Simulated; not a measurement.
# Atoms in LaPb₃

LaPb₃ (space group Pm3̄m, No. 221), with a = 4.947 Å. The picture shows the structure after relaxing cell and atoms with r²SCAN.

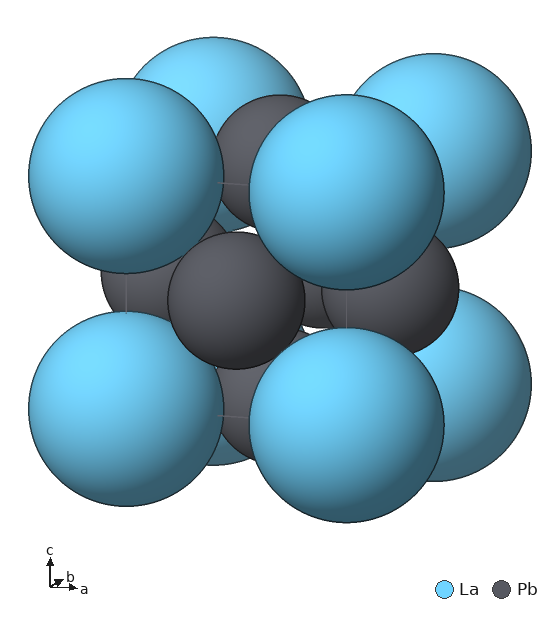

Balls are drawn so that nearest neighbours touch.

Around each La lie twelve Pb, at the corners of a regular cuboctahedron, 3.50 Å away. Each Pb has four La neighbours, 3.50 Å away, in a flat square.

The conventional cell holds 1 formula unit in 121.1 Å³, which makes a density of 10.43 g/cm³.

The run (cell relaxation, r2SCAN, LaPb3, 4 atoms, k-mesh 7×7×7, cutoff 500 eV) took 53 s on 2 threads of Arm Neoverse N1, shared host.
